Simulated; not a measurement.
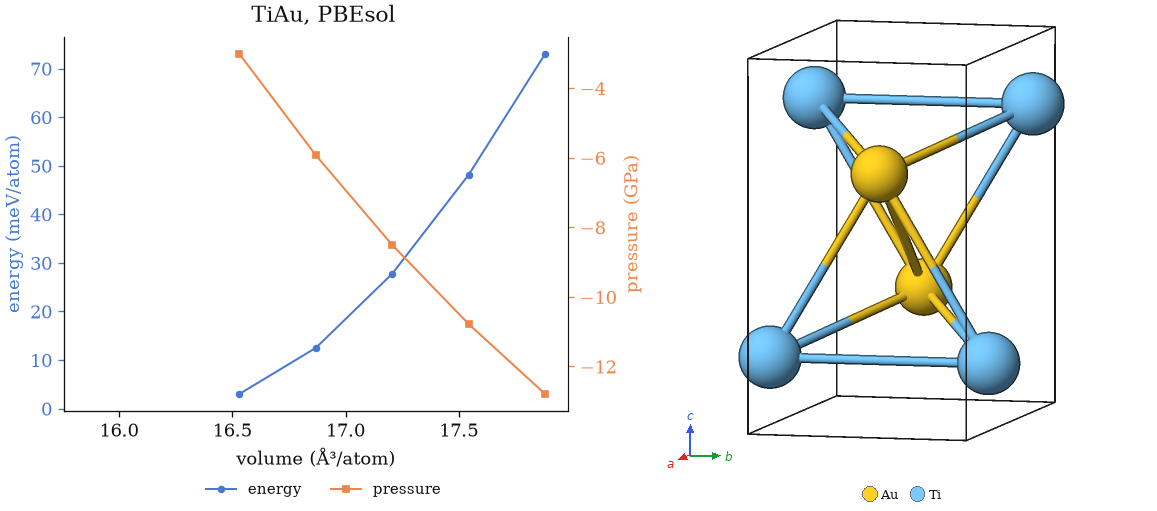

Plotted: energy and pressure against volume for TiAu, space group Pmma (No. 51). The conventional cell is drawn beside the plot.

Cell as given: a = 4.615 Å, b = 2.955 Å, c = 4.948 Å, α = 90.00°, β = 90.00°, γ = 90.00°; 4 atoms.

Computed with an electronic-structure code: all-electron LAPW DFT, no spin polarisation; energies at scaled volumes of the given cell, shape and fractions fixed, counted from the fit's minimum, third-order Birch-Murnaghan fit. Level: PBEsol.

- k mesh: 6×9×6
- occupations: Fermi–Dirac
- smearing width: 0.05 eV
- potentials: all electron LAPW, scalar relativistic
- program settings: basis error eV/atom 0.001

The points at volume 15.86 Å³/atom and 16.19 Å³/atom are left out of the plot. What values does the calculation give there?

```tsv
volume (Å³/atom)	energy (meV/atom)	pressure (GPa)
15.86	4.39	3.96
16.19	0.02	0.26
```

Caveats: spin-orbit coupling left out, heavy elements; shape and atomic fractions are frozen while scaling, which makes layered, chain and framework solids too stiff.

Time and hardware: the PBEsol equation of state behind this (4 atoms in its input) took 6.5 min on 2 threads of Arm Neoverse V2. The host was shared with other jobs. The program was a development build.
